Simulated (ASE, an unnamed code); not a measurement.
# Settings and their price: fluorite-type LuH2, an end member of the LuH2–ScH2 series (96 atoms)

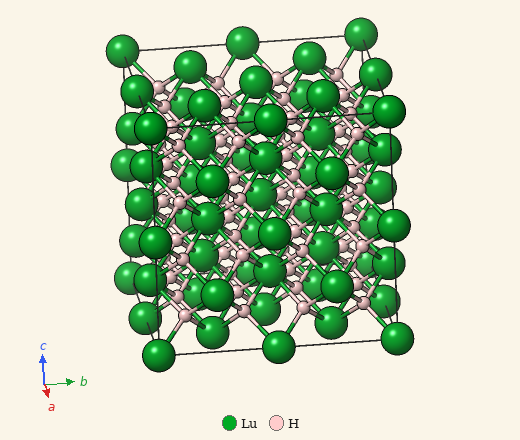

The cell (lutetium green, hydrogen pink). Some periodic images of atoms are drawn too.

The cell holds 96 atoms: 32 Lu and 64 H. Its edges and angles: a = 10.066 Å, b = 10.066 Å, c = 10.066 Å, α = 90.0°, β = 90.0°, γ = 90.0°. It derives from LuH2 (fluorite-type), repeated 2×2×2. Fluorite-type LuH2, 2 x 2 x 2 conventional cells, 0 of 32 Lu sites given to Sc at random (x = 0.000), lattice by Vegard's rule (a = 5.033 Å); not relaxed, displaced by a Gaussian of 0.02 Å.

Geometry: as built.

Reference run: Kohn-Sham DFT, PBE, PAW (set soft_2), plane waves (unnamed code), cutoff 420 eV, Γ point, gaussian smearing of 0.05 eV.

| Property | Result |
| --- | --- |
| r.m.s. force component | 0.1116 eV/Å |
| pressure | 0.3971 GPa |
| spacing of highest filled and lowest empty level | 0.0052 eV |
| SCF cycles | 11 |
| time | 25 s on 8 threads of Arm Neoverse V2, shared host |

**Question.** The same geometry is run again with each of these changes. How far do the results move, and how long does each run take?
- functional LDA
- k-mesh 2×2×2
- dispersion D3(BJ)
- norm-conserving potentials (1361 eV)
- functional revPBE
- cutoff 200 eV
- support functions medium
- cutoff 600 eV
- hamiltonian.pseudopotentials.kind = "paw" and hamiltonian.pseudopotentials.source = "dft"

Each row is set against the plane-wave reference (Kohn-Sham DFT, PBE, PAW (set soft_2), plane waves; r.m.s. force component 0.112 eV/Å). Energies are set beside the reference only for runs with its functional, potentials and electron count. The program adds a Pulay correction for the finite basis to its stress, so pressure follows the cutoff otherwise than in a code without one. Times are for 8 threads of Arm Neoverse V2, shared host. The reference's time includes grids, which some other runs skip.

```csv
run,"Δ force, r.m.s. (meV/Å)",share of r.m.s. force (%),Δ energy (meV/atom),Δ pressure (GPa),cycles,time,host memory (GiB)
reference,-,-,-,-,11,25 s,1.7
functional LDA,9.08,8.14,-,-6.02,11,20 s,1.6
k-mesh 2×2×2,58.5,52.4,-66.0,-1.11,10,2.9 min,11
dispersion D3(BJ),0.267,0.239,-,-2.98,11,21 s,1.7
norm-conserving potentials (1361 eV),0.765,0.685,-,-0.141,11,69 s,6.8
functional revPBE,2.14,1.92,-,1.76,11,19 s,1.7
cutoff 200 eV,21.4,19.2,2606,1.97,10,6.4 s,0.87
support functions medium,0.747,0.669,-1.81,-0.02,26,2.5 min,2.5
cutoff 600 eV,0.452,0.405,-1.57,-0.0224,12,30 s,2.6
hamiltonian.pseudopotentials.kind = "paw" and hamiltonian.pseudopotentials.source = "dft",0.204,0.183,-,0.0388,12,43 s,3.7
```

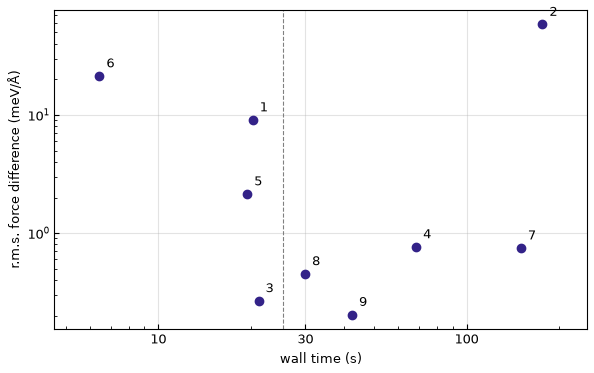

Force difference from the reference against wall time; the dashed line marks the reference's time. Points: 1 functional LDA; 2 k-mesh 2×2×2; 3 dispersion D3(BJ); 4 norm-conserving potentials (1361 eV); 5 functional revPBE; 6 cutoff 200 eV; 7 support functions medium; 8 cutoff 600 eV; 9 hamiltonian.pseudopotentials.kind = "paw" and hamiltonian.pseudopotentials.source = "dft".

Among the changes of functional, dispersion, potentials or spin set against this reference that can be judged, functional LDA moves the forces most, by 9.1 meV/Å r.m.s. (8.1 %). Left aside, for changing more than the model or being in doubt: hamiltonian.pseudopotentials.kind = "paw" and hamiltonian.pseudopotentials.source = "dft" (0.20 meV/Å). Among numerical settings the force difference runs from 0.45 meV/Å (cutoff 600 eV) to 59 meV/Å (k-mesh 2×2×2). The tighter setting k-mesh 2×2×2 moves forces by 52 %, so the reference isn't converged in that respect. At 96 atoms the run with support functions medium takes roughly 5.9 times the time of plane waves (whose run also made extra analyses, so the like-for-like ratio is larger), in 26 SCF cycles against 11. Differences between support functions and plane waves include what basis error the plane-wave run still has. 

[Logs are printed without paths, hosts, clocks, repeated set-up lines and the standing remarks that a program may print on its own settings, such as how far it seeks lower states.]

[Hosts, paths, dates, database ids (printed as entryN), source tags and the programs' standing remarks are cut or masked in the printed files.]
